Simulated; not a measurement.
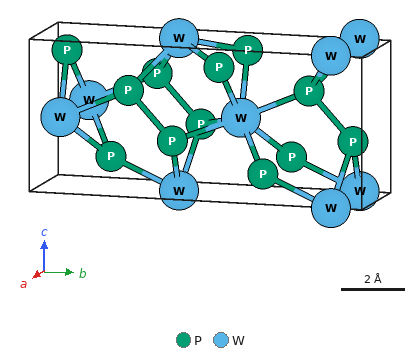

*The structure (ball-and-stick view of the cell 2 times as large as that of the calculation, set on its symmetry axes, seen at an oblique angle).*

Near neighbours in the crystal (not all of them lie inside the picture): P has 1 P at 2.15 Å and 4 W at 2.48 to 2.49 Å; P has 1 P at 2.15 Å and 3 W at 2.49 Å; W has 7 P at 2.48 to 2.49 Å.

# Single-point calculation of WP₂

- system: WP₂ (6 atoms in the cell)
- method: DFT PBEsol, scalar-relativistic, plane waves, PAW, no spin polarisation

The structure derives from an entry of the Crystallography Open Database. It belongs to a series of runs on one base structure; here: bands on a fine mesh, Fermi surface. Figures and captions count atoms from 1; the log counts them from 0 in places.

**The input**
```yaml
crystal:
  lattice:
    - [1.5824498126, -5.5799493391, 0.0]
    - [1.5824498126, 5.5799493391, 0.0]
    - [0.0, 0.0, 4.9731994109]
  atoms:
    - { symbol: P, position: [0.5701, 0.4299, 0.3833] }
    - { symbol: P, position: [0.4299, 0.5701, 0.8833] }
    - { symbol: P, position: [0.702, 0.298, 0.6997] }
    - { symbol: P, position: [0.298, 0.702, 0.1997] }
    - { symbol: W, position: [0.90686, 0.09314, 0.5] }
    - { symbol: W, position: [0.09314, 0.90686, 0.0] }
basis:
  ecutwfc: 420
  ecutrho_ratio: 4
kpoints:
  mp_grid: { grid: [10, 10, 6] }
hamiltonian:
  xc: pbesol
scf:
  occupations: { method: gaussian, width: 0.05 }
output:
  forces: true
  stress: true
  eigenvalues: true
  eigenstates:
    nscf_kmesh: { grid: [14, 14, 10] }
    de_dk: true
    e_range: [-2.5, 2.5]
  write_density: true
  write_potential: true
  elf: true
  volumetric_format: npy
```

Machine: 8 threads of Intel Xeon @ 2.50GHz (Skylake/Cascade Lake), 189 GiB of memory available, shared host.

Launched with:
```bash
dft run input.yaml --threads 8 --pin off --max-ram 15360MiB --backend cpu --events-out ev --progress --plain --runs-dir out
```

**Log**
```
Engine: dft, x86_64-unknown-linux-gnu
Pseudopotentials: kind: paw
Pseudopotential: P, paw, valence charge 5, recommended cutoff 420 eV (normal), P.paw
Pseudopotential: W, paw, valence charge 14, recommended cutoff 420 eV (normal), W.paw
Functional definition: PBEsol
  exchange = pbesol_x
  correlation = pbesol_c
Crystal: 6 atoms, lattice volume = 87.827 Å³
Basis set: ecut = 420 eV, 1735 PW (Γ), exchange–correlation on 80×80×72 points (8 copies of the dense FFT grid, shifted against one another)
Bands: 30, of which v1, the nominal top of the filled ones, is band 24 counted from 1 (23 counted from 0)
Symmetry: 4 space group operations
Space group: Cmc21 (ITA 36), of the structure as read, at distance tolerance 4.4e-5 Å
k-points: 124 of 600 (time reversal used)
Non-local potential: P, projectors of the file, l = 0: 2, l = 1: 2, l = 2: 2
Non-local potential: W, projectors of the file, l = 0: 3, l = 1: 2, l = 2: 2, l = 3: 1
PAW form: soft (Blöchl's): semilocal exchange-correlation on the pseudo side does not see the compensation charge
PAW frozen core: P, regenerated for the run's functional, and the local potential with it (the file was generated under x = pbe(κ = 0.804, μ = 0.2195149727645171), c = pbe(β = 0.06672455060314922))
PAW frozen core: W, regenerated for the run's functional, and the local potential with it (the file was generated under x = pbe(κ = 0.804, μ = 0.2195149727645171), c = pbe(β = 0.06672455060314922))
PAW one-centre angular grid: P, 110 points (default); XC on 64 Gauss nodes
PAW one-centre angular grid: W, 590 points (default); XC on 64 Gauss nodes
Initial density: superposition of atomic densities (neutral atoms: chi_scale 0, normalization atom), corrected by the library's trained network
Initial wavefunctions: pseudopotential atomic-orbital guess
Functional: x = pbesol(κ = 0.804, μ = 0.12345679012345678), c = pbesol(β = 0.046)
SCF iter   1: F=—  HF=-23476.223845 eV  |F-HF|=—  |Δ(HF+E_count)|=         —  Δρ=8.66e-3  dr2=8.17e-2  ethr=1.77e-3  ⟨swp⟩=6.4  Hψ=18531  notcnv=0
preconditioner: auto → Kerker (q_TF=auto, 2.467 Å⁻¹)  [metal: Δε(μ)=0.019 eV  Ē_g=7.970 eV  σ=0.050 eV  W_gap=0.20  n_scr=22 (ndim 8)  ℏωp=22.4 eV  f_vac=0.000  D(μ)=1.23/eV (n_scr^D=4)]
SCF iter   2: F=—  HF=-23476.210365 eV  |F-HF|=—  |Δ(HF+E_count)|=   1.35e-2  Δρ=3.84e-3  dr2=9.58e-3  ethr=1.70e-4  ⟨swp⟩=2.1  Hψ=5451  notcnv=0  defer=173
SCF iter   3: F=—  HF=-23476.209155 eV  |F-HF|=—  |Δ(HF+E_count)|=   1.21e-3  Δρ=1.37e-3  dr2=1.27e-3  ethr=1.99e-5  ⟨swp⟩=2.6  Hψ=5535  notcnv=0  defer=173
SCF iter   4: F=—  HF=-23476.208924 eV  |F-HF|=—  |Δ(HF+E_count)|=   2.31e-4  Δρ=1.68e-4  dr2=2.78e-5  ethr=2.66e-6  ⟨swp⟩=2.1  Hψ=5123  notcnv=0  defer=173
SCF iter   5: F=—  HF=-23476.208918 eV  |F-HF|=—  |Δ(HF+E_count)|=   5.60e-6  Δρ=3.71e-5  dr2=1.46e-6  ethr=5.79e-8  ⟨swp⟩=2.1  Hψ=5488  notcnv=0  defer=173
SCF iter   6: F=—  HF=-23476.208922 eV  |F-HF|=—  |Δ(HF+E_count)|=   4.07e-6  Δρ=7.31e-6  dr2=6.39e-8  ethr=3.05e-9  ⟨swp⟩=2.3  Hψ=5469  notcnv=0  defer=173
SCF iter   7: F=—  HF=-23476.208922 eV  |F-HF|=—  |Δ(HF+E_count)|=   4.11e-9  Δρ=1.75e-6  dr2=2.71e-9  ethr=1.33e-10  ⟨swp⟩=2.2  Hψ=5153  notcnv=0  defer=173
SCF iter   8: F=—  HF=-23476.208922 eV  |F-HF|=—  |Δ(HF+E_count)|=  8.73e-11  Δρ=3.02e-7  dr2=8.63e-11  ethr=5.65e-12  ⟨swp⟩=2.5  Hψ=5607  notcnv=0  defer=173
SCF iter   9: F=-23476.208922 eV  HF=-23476.208922 eV  |F-HF|=1.46e-11  |Δ(HF+E_count)|=  1.09e-11  Δρ=5.85e-8  dr2=2.61e-12  ethr=1.00e-12  ⟨swp⟩=10.8  Hψ=20205  notcnv=0
SCF 1 converged in 9 iterations: F = -23476.208922 eV  dr2 = 2.61e-12
  greatest PAW one-centre occupation: 1.000 electrons in one spin orbital (limit 2), on the W atom at site 5 (counted from 0), in its partial waves of l = 0
NSCF: frozen V_eff on 342 k-points
SCF converged after 9 iterations
Free energy (F): -23476.208922 eV
Harris-Foulkes:  -23476.208922 eV  (|F-HF|=1.46e-11)
Internal energy: -23476.206858 eV  (E = F + TS)
E sigma→0 (E₀):  -23476.207890 eV
Entropy (-TS):   -0.002064 eV (-0.344 meV/atom)
Fermi energy:    15.381676 eV
--- Per-component energies (eV) ---
  E_band       = -201.479688
  E_kinetic    = 1197.584892
  E_local      = -2111.938142  (includes V_loc(G=0)·N_el)
  E_nonlocal   = 140.980441
  E_hartree    = 793.718245
  E_xc         = -781.508954
  E_vxc        = -729.374303  (∫ρ·V_xc dr)
  E_paw        = -19089.360626  (= ΣΔE_a)
  E_vpaw       = -286.168999  (= ΣTr[D̂ρ^β])
  E_aug_tail   = -0.000104  (compensation charges beyond the density's cutoff)
  E_ewald      = -3626.310579
  E_core_change = 0.627969  (= ΣΔE_core)
  E_smearing   = -0.002064  (= −TS)
  E_closure    = 0.000000  (closes the sum)
  Σ components = -23476.208922   (vs F -23476.208922, Δ=0.00e0)
--- Forces (eV/Å), atoms counted from 1 ---
  atom   1  P      0.00000000     0.11461829    -0.14251281
  atom   2  P      0.00000000    -0.11461829    -0.14251281
  atom   3  P      0.00000000    -0.14326263     0.12896560
  atom   4  P      0.00000000     0.14326263     0.12896560
  atom   5  W      0.00000000     0.03686695     0.01354735
  atom   6  W      0.00000000    -0.03686695     0.01354735
  max |Σ_I F_I| component: 2.91e-7 eV/Å
--- Stress (GPa, compression-positive) ---
       -2.546381       0.000000       0.000000
        0.000000      -1.711320       0.000000
        0.000000       0.000000      -2.098126
  P = ⅓ Tr σ = -2.1186 GPa (-21.186 kbar)
--- Band table (eV; the first three rows and the last of 124) ---
  k-point 0: bands = ["-58.6079", "-58.6014", "-22.9627", "-22.9446", "-22.9407", "-22.8898", "-22.8293", "-22.8137", "0.0615", "2.8275", "5.0140", "5.7296", "7.8851", "8.8195", "9.9096", "10.5380", "11.2606", "12.7507", "12.8115", "12.8471", "13.2268", "13.8206", "14.1596", "14.4584", "15.6427", "16.6885", "16.7024", "17.3561", "18.1980", "19.4699"]
  k-point 1: bands = ["-58.6074", "-58.6018", "-22.9614", "-22.9458", "-22.9393", "-22.8964", "-22.8255", "-22.8130", "0.2300", "2.7293", "5.0495", "5.2269", "8.2150", "8.9607", "9.0074", "11.2920", "11.6113", "12.3754", "12.5859", "12.9301", "13.7803", "13.8659", "14.1146", "14.7849", "15.7866", "16.7040", "16.8109", "17.6401", "18.0433", "19.2229"]
  k-point 2: bands = ["-58.6062", "-58.6030", "-22.9581", "-22.9491", "-22.9343", "-22.9104", "-22.8186", "-22.8123", "0.7166", "2.2476", "4.8665", "5.0922", "7.8038", "7.9904", "10.3377", "11.7322", "12.0627", "12.1418", "12.2035", "12.9752", "14.0207", "14.1499", "14.5705", "15.2277", "16.0863", "16.5629", "17.0847", "17.6857", "18.2943", "19.1921"]
  k-point 123: bands = ["-58.6046", "-58.6046", "-22.9536", "-22.9536", "-22.9288", "-22.9288", "-22.8096", "-22.8096", "2.0277", "2.0277", "3.4911", "3.4911", "9.6401", "9.6401", "10.9168", "10.9168", "12.2045", "12.2045", "12.3258", "12.3258", "13.6096", "13.6096", "14.2321", "14.2321", "16.3811", "16.3811", "18.1287", "18.1287", "18.3948", "18.3948"]
--- Fermi surface from the table of eigenstates, both spin states counted (twice the sheets' area in a run without spin) ---
  How far the three rows differ hints at the mesh's error and does not bound it.
  reading                E - E_F (eV)   area (Å⁻²)  resistivity times mean free path along x, y, z (Ω·m²), under one mean free path over the surface
  by tetrahedra                0.0170        7.275  3.7820e-15  7.7582e-15  3.1194e-15
  by the states' slopes        0.0240        7.861  3.6960e-15  6.5501e-15  2.8723e-15
  on every second point        0.0116        5.614  5.1520e-15  9.6104e-15  3.9559e-15
```

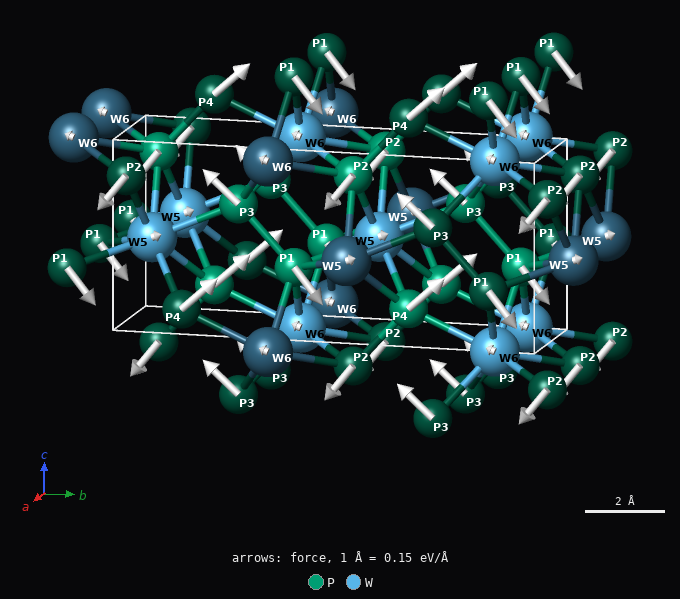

*Forces on the atoms as white arrows (ball-and-stick view of the cell 2 times as large as that of the calculation, set on its symmetry axes, seen slightly off an axis; neighbours outside the cell are drawn fainter; atoms are numbered from 1 in the order of the input).*

The largest act on P3, P4 (0.19 eV/Å); P1, P2 (0.18 eV/Å). The geometry is not a stationary point of this energy.

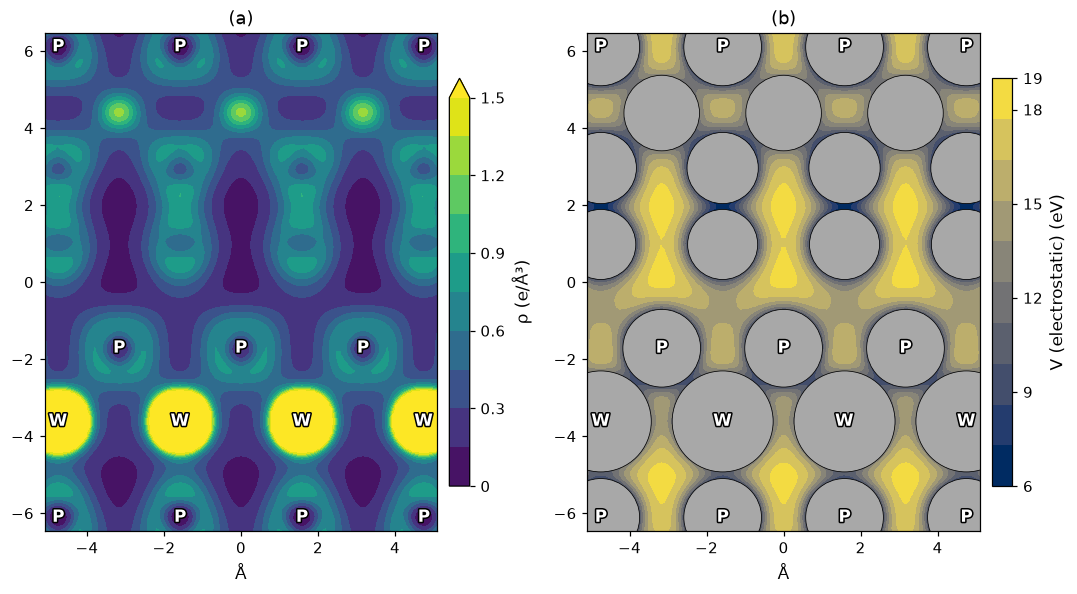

*(a) valence pseudo-density; (b) electrostatic potential energy of an electron on the (011) plane of the conventional cell. Grey discs, where drawn, cover atomic cores.*

The section cuts through P and W sites. P–W (2.48 Å): ρ is about 0.55 e/Å³ halfway. Away from the nuclei the density in this plane falls to 0.08 e/Å³ at its lowest. Outside the cores the potential energy rises away from the atoms and is highest about 1.9 Å from the nearest atoms; outside the discs it spans about 12 eV, and its zero is arbitrary. Core electrons are frozen (PAW), so the fields are smoothed inside the atomic spheres.

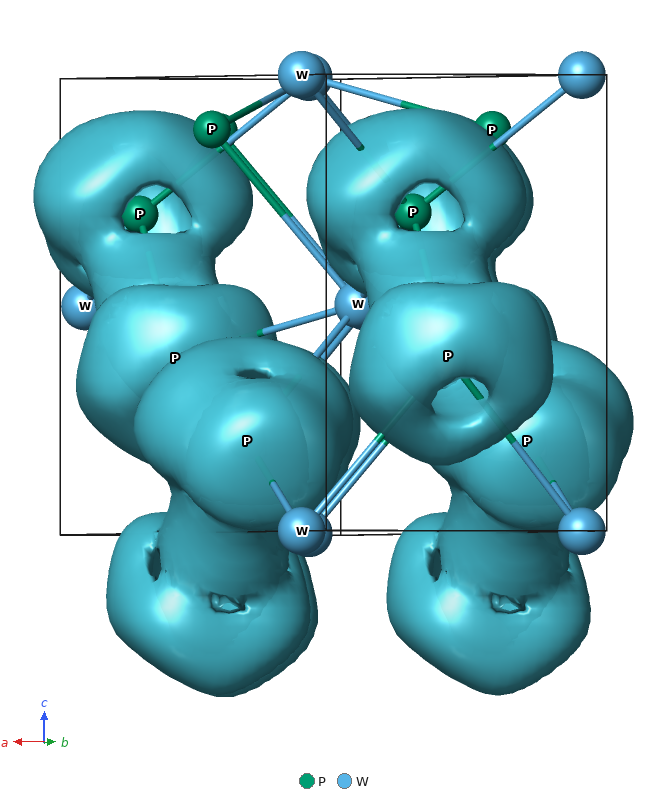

*Isosurface of the electron localisation function at 0.65 (cyan), seen at an oblique angle. Core shells and regions of very low density are left out. Sticks mark near contacts. The outline is the cell set on symmetry axes.*

The ELF exceeds this value in four regions between bonded P–P atoms (shared pairs), counted in one cell of 12 atoms.  Values along the shortest contacts: P–W (2.48 Å): the ELF is about 0.50 at the midpoint.

**Results in brief**

| quantity | value |
| --- | --- |
| outcome | converged |
| space group (tolerance 0.01 Å) | Cmc2₁ (36) |
| electrons treated | 48 |
| free energy | −23476.2089 eV |
| Fermi energy | 15.382 eV |
| gap on the k-point mesh | none (metallic) |
| pressure | −2.12 GPa |
| largest force (length of the vector) | 0.193 eV/Å |
| wall time | 25 s (CPU time 3.1 min) |
| peak memory | 0.92 GiB |

Spin–orbit coupling is left out, which matters for W.
